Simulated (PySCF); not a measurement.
## Single-point calculation, with input and output: CaH

System: CaH, multiplicity 2.
Method: wB97X/def2-TZVPP, UKS (PySCF 2.14.0).

The geometry comes from this level: GFN2-xTB.

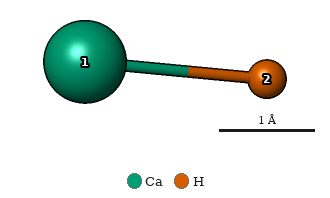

**Figure 1.** The structure (ball-and-stick view, seen at an oblique angle; atoms are numbered from 1 in the order of the input). Sticks mark near contacts. Bond lengths as drawn: Ca–H 2.03 Å.

**The input (job.py)**
```python
from pyscf import gto, dft

mol = gto.Mole()
mol.atom = 'Ca 0.000000 0.000000 0.000000; H 0.000000 0.000000 2.029880'
mol.max_memory = 1860
mol.verbose = 4
mol.spin = 1
mol.basis = 'def2-tzvpp'
mol.build()

mf = dft.UKS(mol)
mf.xc = 'wb97x'
mf.grids.level = 5
mf.conv_tol = 1e-10
mf.kernel()
if not mf.converged:
    mf = mf.newton().run(mf.mo_coeff, mf.mo_occ)

e_tot = mf.e_tot
print(f'total energy: {e_tot:.8f} hartree')
```

Launched with:
```bash
OMP_NUM_THREADS=1 python job.py
```

**Log**
```
PySCF version 2.14.0

[INPUT] num. atoms = 2
[INPUT] num. electrons = 21
[INPUT] charge = 0
[INPUT] spin (= nelec alpha-beta = 2S) = 1
[INPUT] symmetry False subgroup None
[INPUT] Mole.unit = angstrom
[INPUT] Symbol           X                Y                Z      unit          X                Y                Z       unit  Magmom
[INPUT]  1 Ca     0.000000000000   0.000000000000   0.000000000000 AA    0.000000000000   0.000000000000   0.000000000000 Bohr   0.0
[INPUT]  2 H      0.000000000000   0.000000000000   2.029880000000 AA    0.000000000000   0.000000000000   3.835917265732 Bohr   0.0

nuclear repulsion = 5.21387678995803
number of shells = 20
number of NR pGTOs = 89
number of NR cGTOs = 50
basis = def2-tzvpp
ecp = {}

******** <class 'pyscf.dft.uks.UKS'> ********
method = UKS
initial guess = minao
damping factor = 0
level_shift factor = 0
DIIS = <class 'pyscf.scf.diis.CDIIS'>
diis_start_cycle = 1
diis_space = 8
diis_damp = 0
SCF conv_tol = 1e-10
SCF conv_tol_grad = None
SCF max_cycles = 50
direct_scf = True
direct_scf_tol = 1e-13
number electrons alpha = 11  beta = 10
XC library pyscf.dft.libxc version 7.0.0
    S. Lehtola, C. Steigemann, M. J.T. Oliveira, and M. A.L. Marques.,  SoftwareX 7, 1–5 (2018)
XC functionals = wb97x
radial grids:
    Treutler-Ahlrichs [JCP 102, 346 (1995); DOI:10.1063/1.469408] (M4) radial grids

becke partition: Becke, JCP 88, 2547 (1988); DOI:10.1063/1.454033
pruning grids: <function nwchem_prune>
grids dens level: 5
symmetrized grids: False
atomic radii adjust function: <function treutler_atomic_radii_adjust>
small_rho_cutoff = 0
Set gradient conv threshold to 1e-05
tot grids = 68280
init E= -677.97884356223
  alpha nocc = 11  HOMO = -0.131911568549884  LUMO = 0.00928402026271245
  beta  nocc = 10  HOMO = -0.356145536280691  LUMO = -0.13191156854989

WARN: HOMO -0.131911568549884 >= LUMO -0.13191156854989

cycle= 1 E= -678.106162972115  delta_E= -0.127  |g|= 0.099  |ddm|= 0.888
  alpha nocc = 11  HOMO = -0.203979446700571  LUMO = -0.00684850843759395
  beta  nocc = 10  HOMO = -0.287261086597182  LUMO = -0.0580363479201447
  HOMO = -0.203979446701  LUMO = -0.0580363479201  gap/eV = 3.97131
cycle= 2 E= -678.118422754865  delta_E= -0.0123  |g|= 0.0443  |ddm|= 0.319
  alpha nocc = 11  HOMO = -0.203261537022851  LUMO = -0.00126527993013881
  beta  nocc = 10  HOMO = -0.308929604088147  LUMO = -0.053858987338459
  HOMO = -0.203261537023  LUMO = -0.0538589873385  gap/eV = 4.06545
cycle= 3 E= -678.120662493836  delta_E= -0.00224  |g|= 0.0163  |ddm|= 0.082
  alpha nocc = 11  HOMO = -0.205043191845312  LUMO = 0.000208712444360281
  beta  nocc = 10  HOMO = -0.312699699800768  LUMO = -0.052720509163624
  HOMO = -0.205043191845  LUMO = -0.0527205091636  gap/eV = 4.14491
cycle= 4 E= -678.121686547162  delta_E= -0.00102  |g|= 0.009  |ddm|= 0.077
  alpha nocc = 11  HOMO = -0.20567661006924  LUMO = 0.00530294752061498
  beta  nocc = 10  HOMO = -0.313667917025055  LUMO = -0.0478349932367657
  HOMO = -0.205676610069  LUMO = -0.0478349932368  gap/eV = 4.29509
cycle= 5 E= -678.12225718231  delta_E= -0.000571  |g|= 0.00571  |ddm|= 0.0554
  alpha nocc = 11  HOMO = -0.205649876488629  LUMO = 0.0192242351261861
  beta  nocc = 10  HOMO = -0.315636275083946  LUMO = -0.0366476696304145
  HOMO = -0.205649876489  LUMO = -0.0366476696304  gap/eV = 4.59878
cycle= 6 E= -678.122615681614  delta_E= -0.000358  |g|= 0.00395  |ddm|= 0.0453
  alpha nocc = 11  HOMO = -0.20596174427311  LUMO = 0.0326972002607824
  beta  nocc = 10  HOMO = -0.317176219147614  LUMO = -0.0251449334694227
  HOMO = -0.205961744273  LUMO = -0.0251449334694  gap/eV = 4.92028
cycle= 7 E= -678.122790922957  delta_E= -0.000175  |g|= 0.00322  |ddm|= 0.0308
  alpha nocc = 11  HOMO = -0.206244764379694  LUMO = 0.0481480058616632
  beta  nocc = 10  HOMO = -0.317769243908085  LUMO = -0.00847904298995861
  HOMO = -0.20624476438  LUMO = -0.00847904298996  gap/eV = 5.38148
cycle= 8 E= -678.122941298797  delta_E= -0.00015  |g|= 0.00266  |ddm|= 0.035
  alpha nocc = 11  HOMO = -0.206275059080577  LUMO = 0.0577435549448067
  beta  nocc = 10  HOMO = -0.317340069388823  LUMO = 0.00809328335124793
  HOMO = -0.206275059081  LUMO = 0.00809328335125  gap/eV = 5.83326
cycle= 9 E= -678.123025471776  delta_E= -8.42e-05  |g|= 0.00156  |ddm|= 0.0297
  alpha nocc = 11  HOMO = -0.206704944217224  LUMO = 0.062098981778155
  beta  nocc = 10  HOMO = -0.317415212606567  LUMO = 0.0180812206450591
  HOMO = -0.206704944217  LUMO = 0.0180812206451  gap/eV = 6.11674
cycle= 10 E= -678.123052833705  delta_E= -2.74e-05  |g|= 0.000745  |ddm|= 0.0217
  alpha nocc = 11  HOMO = -0.206486378423754  LUMO = 0.0628155333110118
  beta  nocc = 10  HOMO = -0.317028506636334  LUMO = 0.020399365764538
  HOMO = -0.206486378424  LUMO = 0.0203993657645  gap/eV = 6.17388
cycle= 11 E= -678.12305429823  delta_E= -1.46e-06  |g|= 0.00052  |ddm|= 0.00534
  alpha nocc = 11  HOMO = -0.206630108005855  LUMO = 0.0645783978672536
  beta  nocc = 10  HOMO = -0.317178839576272  LUMO = 0.0238664853640129
  HOMO = -0.206630108006  LUMO = 0.023866485364  gap/eV = 6.27213
cycle= 12 E= -678.123055664784  delta_E= -1.37e-06  |g|= 0.000319  |ddm|= 0.00841
  alpha nocc = 11  HOMO = -0.20654848486229  LUMO = 0.064010763608952
  beta  nocc = 10  HOMO = -0.317009565296113  LUMO = 0.0224256306708934
  HOMO = -0.206548484862  LUMO = 0.0224256306709  gap/eV = 6.23070
cycle= 13 E= -678.123055892214  delta_E= -2.27e-07  |g|= 0.000231  |ddm|= 0.00491
  alpha nocc = 11  HOMO = -0.206569732655412  LUMO = 0.0644747621196027
  beta  nocc = 10  HOMO = -0.317026636153255  LUMO = 0.0234779757618453
  HOMO = -0.206569732655  LUMO = 0.0234779757618  gap/eV = 6.25992
cycle= 14 E= -678.12305620378  delta_E= -3.12e-07  |g|= 4.35e-05  |ddm|= 0.00233
  alpha nocc = 11  HOMO = -0.206572747192934  LUMO = 0.0644889760094017
  beta  nocc = 10  HOMO = -0.317030113915733  LUMO = 0.0234551957846447
  HOMO = -0.206572747193  LUMO = 0.0234551957846  gap/eV = 6.25938
cycle= 15 E= -678.123056205741  delta_E= -1.96e-09  |g|= 2.78e-05  |ddm|= 0.000158
  alpha nocc = 11  HOMO = -0.206573915826395  LUMO = 0.0645114763945342
  beta  nocc = 10  HOMO = -0.317032067054937  LUMO = 0.0234929166647513
  HOMO = -0.206573915826  LUMO = 0.0234929166648  gap/eV = 6.26044
cycle= 16 E= -678.123056208059  delta_E= -2.32e-09  |g|= 1.1e-05  |ddm|= 0.000131
  alpha nocc = 11  HOMO = -0.206575052193387  LUMO = 0.0645241559271551
  beta  nocc = 10  HOMO = -0.31703461057923  LUMO = 0.0235220941437149
  HOMO = -0.206575052193  LUMO = 0.0235220941437  gap/eV = 6.26126
cycle= 17 E= -678.123056208503  delta_E= -4.44e-10  |g|= 1.36e-06  |ddm|= 8.69e-05
  alpha nocc = 11  HOMO = -0.206575183112219  LUMO = 0.0645233848790184
  beta  nocc = 10  HOMO = -0.317034763526724  LUMO = 0.0235210645791142
  HOMO = -0.206575183112  LUMO = 0.0235210645791  gap/eV = 6.26124
cycle= 18 E= -678.123056208512  delta_E= -8.75e-12  |g|= 5.22e-07  |ddm|= 7.88e-06
  alpha nocc = 11  HOMO = -0.206575200636474  LUMO = 0.0645232794745702
  beta  nocc = 10  HOMO = -0.317034687274825  LUMO = 0.0235208731330321
  HOMO = -0.206575200636  LUMO = 0.023520873133  gap/eV = 6.26123
```

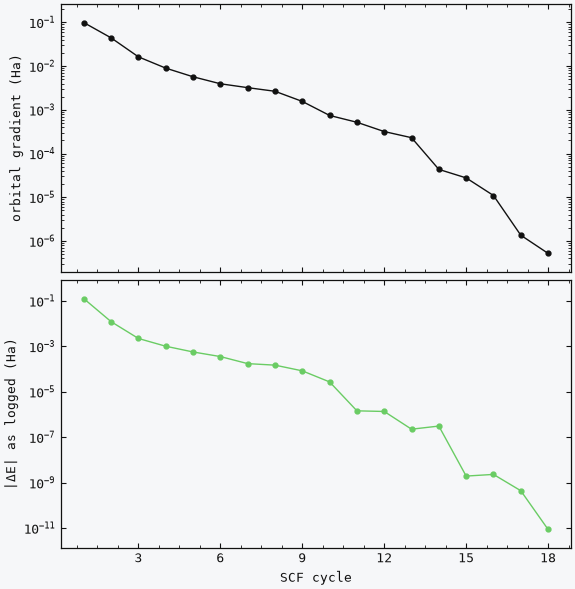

**Figure 2.** Convergence of the self-consistent field: orbital gradient and size of the energy change against the SCF cycle. The residual falls at every step.

```
Extra cycle  E= -678.123056208513  delta_E= -9.09e-13  |g|= 3.18e-07  |ddm|= 1.75e-06
converged SCF energy = -678.123056208513  <S^2> = 0.75354703  2S+1 = 2.0035439
total energy: -678.12305621 hartree
```

**Key numbers**

| quantity | value |
| --- | --- |
| outcome | converged |
| total energy | −678.123056 hartree |
| basis functions | 50 |
| ⟨S²⟩ | 0.754 |
| dipole moment | 2.33 D |
| hardware | 1 thread of Arm Neoverse V2, 24 GiB of memory available, shared host |
| wall time | 6.6 s |
| peak memory | 0.26 GiB |

**Remarks**

Further notes kept with the run: logged alpha LUMO and gap are faulty.
